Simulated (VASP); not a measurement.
# Band structure of CaF₂, by element

Fluorite (CaF₂) (space group Fm3̄m, No. 225), a = 5.474 Å. A TB-mBJ calculation by VASP (8 × 8 × 8 k-points). The size of the dots shows how much of each state lies on each element, as shares of the weight projected on atoms.

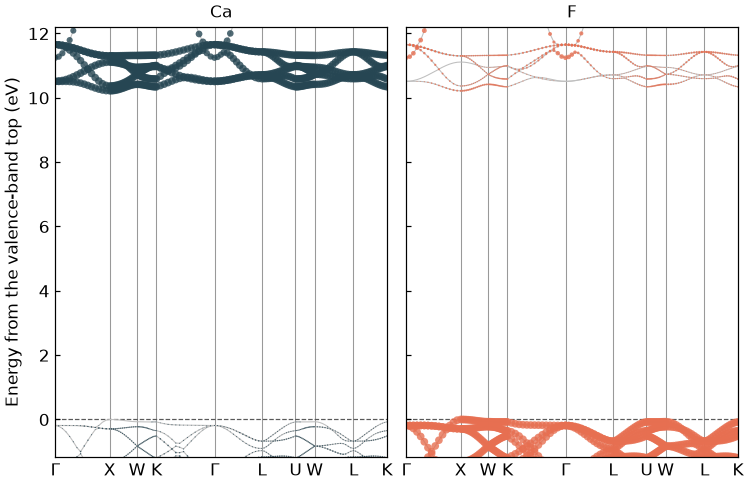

At the valence-band top, at X, nearly all of the weight lies on F. At the conduction-band bottom, at X, 93 % of the weight lies on Ca and 7 % on F. Both band edges lie at X on this path. The smallest gap on the path, 10.22 eV, is a vertical one to within 0.01 eV.

Measured cost: 61 s on 2 MPI ranks of Intel Xeon 6975P-C (Granite Rapids), shared host (VASP, SCF and bands, TB-mBJ, CaF2, 3 atoms, k-mesh 8×8×8, cutoff 520 eV).
